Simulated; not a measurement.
The input:

```
crystal:
  lattice:
    - [3.1343638727, 0.0, 0.0]
    - [-1.5671819364, 2.7144387385, 0.0]
    - [0.0, 0.0, 10.2635583226]
  atoms:
    - { symbol: Si, position: [0.6666666667, 0.3333333333, 0.9373268043] }
    - { symbol: Si, position: [0.0, 0.0, 0.6915057423] }
    - { symbol: Si, position: [0.0, 0.0, 0.1836698372] }
    - { symbol: Ge, position: [0.3333333333, 0.6666666667, 0.4386627613] }
    - { symbol: C, position: [0.6666666667, 0.3333333333, 0.7515347665] }
    - { symbol: C, position: [0.3333333333, 0.6666666667, 0.2428918691] }
    - { symbol: C, position: [0.0, 0.0, 0.5079994105] }
    - { symbol: C, position: [0.0, 0.0, 0.9984067489] }
basis:
  ecutwfc: 420
kpoints:
  mp_grid: { grid: [12, 12, 4] }
  band_path:
    path:
      - [[0.0, 0.0, 0.0], [0.5, 0.0, 0.0], [0.33333333, 0.33333333, 0.0], [0.0, 0.0, 0.0], [0.0, 0.0, 0.5], [0.5, 0.0, 0.5], [0.33333333, 0.33333333, 0.5], [0.0, 0.0, 0.5]]
      - [[0.5, 0.0, 0.5], [0.5, 0.0, 0.0]]
      - [[0.33333333, 0.33333333, 0.5], [0.33333333, 0.33333333, 0.0]]
    npoints: 14
hamiltonian:
  xc: pbe
scf:
  occupations: { method: gaussian, width: 0.02 }
  n_extra_bands: 20
output:
  forces: true
  stress: true
  eigenvalues: true
  populations: true
  dos: { projected: true, de: 0.02, nscf_kmesh: { grid: [18, 18, 6] } }
  bader: true
  write_density: true
  write_potential: true
  elf: true
  volumetric_format: npy
```

Command:
```bash
dft run input.yaml --threads 1 --pin off --max-ram 2560MiB --backend cpu --events-out ev --progress --plain --runs-dir out
```

What will the band structure and density of states look like? The path is Γ–M–K–Γ–A–L–H–A|L–M|H–K.

A semiconductor. The gap along this path is 1.97 eV and indirect, from the valence-band top at Γ to the conduction-band bottom at M; the smallest direct gap is 3.28 eV, at M. Two bands meet at the valence-band top at Γ: it is doubly degenerate (spin aside). The next level lies only 0.20 eV lower. The top valence band spans 2.6 eV and the lowest conduction band 3.0 eV. The direct gaps are 4.53 eV at A, 3.28 eV at M and 4.24 eV at Γ.

The structure is an invented one, so it need not be a known or stable phase.

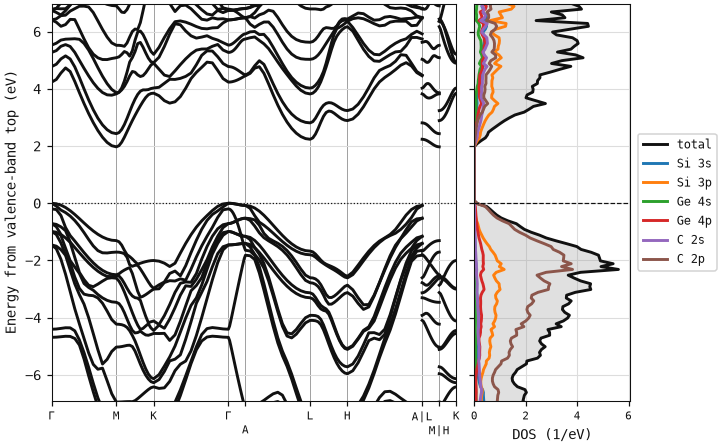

Band structure and density of states. Energies are counted from the top of the valence band. The partial curves are projected on Löwdin-orthogonalised atomic shells.

The PBE single point behind this (8 atoms in its input) needed 8.6 min of wall time on one thread of Intel Xeon at 2.5 GHz (Skylake/Cascade Lake), with a peak memory of 0.67 GiB. The host was shared with other jobs. The program was a development build.
